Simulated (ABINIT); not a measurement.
**Phonon calculation of Cd (part 1 of 2)**

- system: Cd (P6₃/mmc, 2 atoms in the cell)
- method: Kohn-Sham DFT of a periodic cell, LDA, PseudoDojo NC SR LDA v0.4.1 standard, no spin polarisation (ABINIT 10.8.3)

The structure derives from an entry of the Crystallography Open Database.

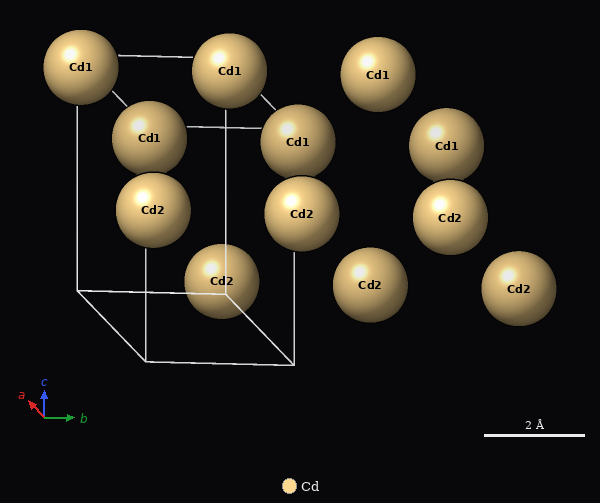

**Figure 1.** The input geometry (spheres-only view of the cell of the calculation, repeated 2 × 3 × 1, seen at an oblique angle; atoms are numbered from 1 in the order of the input). An atom can appear more than once, as a periodic image.

## The input
```
# Datasets
ndtset 2

# Pseudopotentials
pp_dirpath "./"
pseudos "Cd.upf"

# Structure
acell 5.6292484609 5.6292484609 10.615819964
rprim
     1.0000000000     0.0000000000     0.0000000000
    -0.5000000000     0.8660254038     0.0000000000
     0.0000000000     0.0000000000     1.0000000000
ntypat 1
znucl 48
natom 2
typat 1 1
xred
            2/3            1/3            3/4
            1/3            2/3            1/4

# Plane-wave basis
ecut 46.0

# k points
ngkpt 12 12 6
nshiftk 1
shiftk 0.0 0.0 0.0

# Exchange and correlation
ixc 7

# Bands and occupations
nband 28
occopt 3
tsmear 0.136 eV

# SCF cycle
nstep 80

# Output
prteig 0
prtebands 0
prtwf 0
prtden 0
prtpot 0

# Dataset 1: ground state
kptopt1 1
tolvrs1 1.0e-15
prtwf1 1
tolwfr1 1.0e-14
nbdbuf1 4
nline1 6

# Dataset 2: response at q = 0 to atomic displacements
rfphon2 1
rfatpol2 1 2
rfdir2 1 1 1
getwfk2 1
kptopt2 2
nqpt2 1
qpt2 0.0 0.0 0.0
tolvrs2 1.0e-10
```

## File mrgddb.in
```
merged_DDB
Cd
2
runo_DS1_DDB
runo_DS2_DDB
```

## File anaddb.abi
```
ddb_filepath "merged_DDB"
output_file "anaddb.abo"
outdata_prefix "ana"
asr 2
chneut 0
dipdip 0
dieflag 0
enunit 0
eivec 1
nph1l 1
qph1l 0.0 0.0 0.0 1.0
```

Launched with:
```bash
mpirun --bind-to none -np 4 abinit run.abi > log 2>&1
mrgddb < mrgddb.in > mrgddb.log 2>&1
anaddb anaddb.abi > anaddb.log 2>&1
```

## Log
```
.Version 10.8.3 of ABINIT
 DATASET    1 : space group P6_3/m m c (#194); Bravais hP (primitive hexag.)
================================================================================
 Values of the parameters that define the memory need for DATASET  1.
     intxc =       0    ionmov =       0      iscf =       7    lmnmax =       6
     lnmax =       6     mgfft =      72  mpssoang =       3    mqgrid =    3242
     natom =       2  nloc_mem =       1    nspden =       1   nspinor =       1
    nsppol =       1      nsym =      24    n1xccc =    2501    ntypat =       1
    occopt =       3   xclevel =       1
       mpw =        4373          nfft =       93312          nkpt =          76
================================================================================
================================================================================

 DATASET    2 : space group P6_3/m m c (#194); Bravais hP (primitive hexag.)
================================================================================
 Values of the parameters that define the memory need for DATASET  2 (RF).
     intxc =       0      iscf =       7    lmnmax =       6     lnmax =       6
     mgfft =      72  mpssoang =       3    mqgrid =    3242     natom =       2
  nloc_mem =       1    nspden =       1   nspinor =       1    nsppol =       1
      nsym =      24    n1xccc =    2501    ntypat =       1    occopt =       3
   xclevel =       1
      nfft =       93312          nkpt =         436
================================================================================
================================================================================

--------------------------------------------------------------------------------
------------- Echo of variables that govern the present computation ------------
--------------------------------------------------------------------------------
 -outvars: echo values of preprocessed input variables --------
            acell      5.6292484609E+00  5.6292484609E+00  1.0615819964E+01 Bohr
              amu      1.12411000E+02
             ecut      4.60000000E+01 Hartree
           getwfk1          0
           getwfk2          1
                       outvar_i_n : Printing only first  50 k-points.
              ixc           7
           jdtset        1    2
                       outvar_i_n : Printing only first  50 k-points.
           kptopt1          1
           kptopt2          2
         kptrlatt       12    0    0      0   12    0      0    0    6
          kptrlen      6.36949198E+01
            natom           2
            nband1         28
            nband2         28
           nbdbuf1          4
           nbdbuf2          2
           ndtset           2
            ngfft          36      36      72
             nkpt1         76
             nkpt2        436
            nline1          6
            nline2          4
             nqpt1          0
             nqpt2          1
            nstep          80
             nsym          24
           ntypat           1
                       prtocc : prtvol=0, do not print more k-points.
                       prtocc : prtvol=0, do not print more k-points.
           occopt           3
        optdriver1          0
        optdriver2          1
           prtden           0
        prtebands           0
           prteig           0
            prtwf1          1
            prtwf2          0
           rfphon1          0
           rfphon2          1
            rprim      1.0000000000E+00  0.0000000000E+00  0.0000000000E+00
                      -5.0000000000E-01  8.6602540380E-01  0.0000000000E+00
                       0.0000000000E+00  0.0000000000E+00  1.0000000000E+00
          spgroup         194
           tolvrs1     1.00000000E-15
           tolvrs2     1.00000000E-10
           tolwfr1     1.00000000E-14
           tolwfr2     0.00000000E+00
           tsmear      4.99790782E-03 Hartree
            typat      1  1
                       outvars : Printing only first  50 k-points.
           xangst      1.4894349990E+00  8.5992569763E-01  4.2132374971E+00
                       1.4521218692E-17  1.7198513953E+00  1.4044124990E+00
            xcart      2.8146242305E+00  1.6250240571E+00  7.9618649730E+00
                       2.7441126342E-17  3.2500481143E+00  2.6539549910E+00
             xred      6.6666666667E-01  3.3333333333E-01  7.5000000000E-01
                       3.3333333333E-01  6.6666666667E-01  2.5000000000E-01
            znucl       48.00000

================================================================================

 chkinp: Checking input parameters for consistency, jdtset=   1.

 chkinp: Checking input parameters for consistency, jdtset=   2.

================================================================================
== DATASET  1 ==================================================================

--- !DatasetInfo
iteration_state: {dtset: 1, }
dimensions: {natom: 2, nkpt: 76, mband: 28, nsppol: 1, nspinor: 1, nspden: 1, mpw: 4373, }
cutoff_energies: {ecut:  46.0, pawecutdg:  -1.0, }
electrons: {nelect:   4.00000000E+01, charge:   0.00000000E+00, occopt:   3.00000000E+00, tsmear:   4.99790782E-03, }
meta: {optdriver: 0, ionmov: 0, optcell: 0, iscf: 7, paral_kgb: 0, }
...

 Exchange-correlation functional for the present dataset will be:
  LDA: Perdew-Wang 92 LSD fit to Ceperley-Alder data - ixc=7
  J.P.Perdew and Y.Wang, PRB 45, 13244 (1992)

 Real(R)+Recip(G) space primitive vectors, cartesian coordinates (Bohr,Bohr^-1):
 R(1)=  5.6292485  0.0000000  0.0000000  G(1)=  0.1776436  0.1025626  0.0000000
 R(2)= -2.8146242  4.8750722  0.0000000  G(2)=  0.0000000  0.2051252  0.0000000
 R(3)=  0.0000000  0.0000000 10.6158200  G(3)=  0.0000000  0.0000000  0.0941990
 Unit cell volume ucvol=  2.9132987E+02 bohr^3
 Angles (23,13,12)=  9.00000000E+01  9.00000000E+01  1.20000000E+02 degrees

 getcut: wavevector=  0.0000  0.0000  0.0000  ngfft=  36  36  72
         ecut(hartree)=     46.000   => boxcut(ratio)=   2.09463

--- Pseudopotential description ------------------------------------------------
- pspini: atom type   1  psp file is ./Cd.upf
  48.00000  20.00000  180309                  znucl, zion, pspdat
12 -1012 2 -1 1336                            pspcod,pspxc,lmax,lloc,mmax
     nproj     2     2     2

   1.86964678E+03                                ecore*ucvol(ha*bohr**3)
--------------------------------------------------------------------------------

================================================================================

--- !BeginCycle
iteration_state: {dtset: 1, }
solver: {iscf: 7, nstep: 80, nline: 6, wfoptalg: 0, }
tolerances: {tolwfr: 1.00E-14, tolvrs: 1.00E-15, }
...

     iter   Etot(hartree)      deltaE(h)  residm     vres2
 ETOT  1  -350.24591900234    -3.502E+02 1.538E+00 1.820E+01
 ETOT  2  -350.56963472034    -3.237E-01 6.827E-04 4.266E-01
 ETOT  3  -350.56961548476     1.924E-05 1.765E-05 5.720E-01
 ETOT  4  -350.56974716212    -1.317E-04 2.138E-06 1.682E-02
 ETOT  5  -350.56975060621    -3.444E-06 1.102E-07 6.896E-04
 ETOT  6  -350.56975077302    -1.668E-07 2.509E-09 3.839E-07
 ETOT  7  -350.56975077310    -7.338E-11 1.974E-10 5.522E-09
 ETOT  8  -350.56975077309     3.354E-12 5.509E-12 1.619E-11
 ETOT  9  -350.56975077311    -1.899E-11 2.580E-13 2.225E-12
 ETOT 10  -350.56975077310     1.506E-11 4.619E-13 3.701E-13
 ETOT 11  -350.56975077310    -6.821E-12 9.751E-15 4.700E-14
 ETOT 12  -350.56975077310     5.969E-12 9.729E-15 2.688E-15
 ETOT 13  -350.56975077310    -5.684E-13 9.725E-15 4.786E-19

 At SCF step   13  max residual=  9.72E-15 < tolwfr=  1.00E-14 AND vres2   =  4.79E-19 < tolvrs=  1.00E-15 =>converged.

 Cartesian components of stress tensor (hartree/bohr^3)
  sigma(1 1)=  2.08516660E-04  sigma(3 2)=  0.00000000E+00
  sigma(2 2)=  2.08516659E-04  sigma(3 1)=  0.00000000E+00
  sigma(3 3)=  1.00844526E-04  sigma(2 1)=  0.00000000E+00

--- !ResultsGS
iteration_state: {dtset: 1, }
comment   : Summary of ground state results
lattice_vectors:
- [  5.6292485,   0.0000000,   0.0000000, ]
- [ -2.8146242,   4.8750722,   0.0000000, ]
- [  0.0000000,   0.0000000,  10.6158200, ]
lattice_lengths: [   5.62925,    5.62925,   10.61582, ]
lattice_angles: [ 90.000,  90.000, 120.000, ] # degrees, (23, 13, 12)
lattice_volume:   2.9132987E+02
convergence: {deltae: -5.684E-13, res2:  4.786E-19, residm:  9.725E-15, diffor: null, }
etotal    :  -3.50569751E+02
entropy   :   0.00000000E+00
fermie    :   3.72116759E-01
cartesian_stress_tensor: # hartree/bohr^3
- [  2.08516660E-04,   0.00000000E+00,   0.00000000E+00, ]
- [  0.00000000E+00,   2.08516659E-04,   0.00000000E+00, ]
- [  0.00000000E+00,   0.00000000E+00,   1.00844526E-04, ]
pressure_GPa:  -5.0788E+00
xred      :
- [  6.6667E-01,   3.3333E-01,   7.5000E-01, Cd]
- [  3.3333E-01,   6.6667E-01,   2.5000E-01, Cd]
cartesian_forces: # hartree/bohr
- [  7.17496814E-29,   4.14246979E-29,  -0.00000000E+00, ]
- [ -7.17496814E-29,  -4.14246979E-29,  -0.00000000E+00, ]
force_length_stats: {min:   8.28493957E-29, max:   8.28493957E-29, mean:   8.28493957E-29, }
...

 Integrated electronic density in atomic spheres:
 ------------------------------------------------
 Atom  Sphere_radius  Integrated_density
    1        2.00000         17.13579047
    2        2.00000         17.13579047
================================================================================

 ----iterations are completed or convergence reached----

 Mean square residual over all n,k,spin=   13.320E-16; max=  97.248E-16
 reduced coordinates (array xred) for    2 atoms
       0.666666666667      0.333333333333      0.750000000000
       0.333333333333      0.666666666667      0.250000000000
 rms dE/dt=  2.3319E-28; max dE/dt=  4.0390E-28; dE/dt below (all hartree)
    1      -0.000000000000      0.000000000000      0.000000000000
    2       0.000000000000      0.000000000000      0.000000000000

 cartesian coordinates (angstrom) at end:
    1      1.48943499899908     0.85992569762802     4.21323749714012
    2      0.00000000000000     1.71985139525605     1.40441249904671

 cartesian forces (hartree/bohr) at end:
    1      0.00000000000000     0.00000000000000    -0.00000000000000
    2     -0.00000000000000    -0.00000000000000    -0.00000000000000
 frms,max,avg= 4.7833121E-29 7.1749681E-29   0.000E+00  0.000E+00  0.000E+00 h/b

 cartesian forces (eV/Angstrom) at end:
    1      0.00000000000000     0.00000000000000    -0.00000000000000
    2     -0.00000000000000    -0.00000000000000    -0.00000000000000
 frms,max,avg= 2.4596780E-27 3.6895170E-27   0.000E+00  0.000E+00  0.000E+00 e/A
 length scales=  5.629248460900  5.629248460900 10.615819964000 bohr
              =  2.978869997998  2.978869997998  5.617649996187 angstroms
 Fermi (or HOMO) energy (hartree) =   0.37212   Average Vxc (hartree)=  -0.43382
 Eigenvalues (hartree) for nkpt=  76  k points:
 kpt#   1, nband= 28, wtk=  0.00116, kpt=  0.0000  0.0000  0.0000 (reduced coord)
  -3.40858   -3.40853   -1.98071   -1.97999   -1.97935   -1.97935   -1.97927   -1.97927
   0.00953    0.01936    0.03345    0.03345    0.03535    0.03535    0.04376    0.05317
   0.05317    0.06262    0.06262    0.25712    0.25925    0.75018    0.88475    0.90726
   0.90726    0.91921    0.92828    0.97363
      occupation numbers for kpt#   1
   2.00000    2.00000    2.00000    2.00000    2.00000    2.00000    2.00000    2.00000
   2.00000    2.00000    2.00000    2.00000    2.00000    2.00000    2.00000    2.00000
   2.00000    2.00000    2.00000    2.00000    2.00000    0.00000    0.00000    0.00000
   0.00000    0.00000    0.00000    0.00000
 prteigrs : prtvol=0 or 1, do not print more k-points.
```
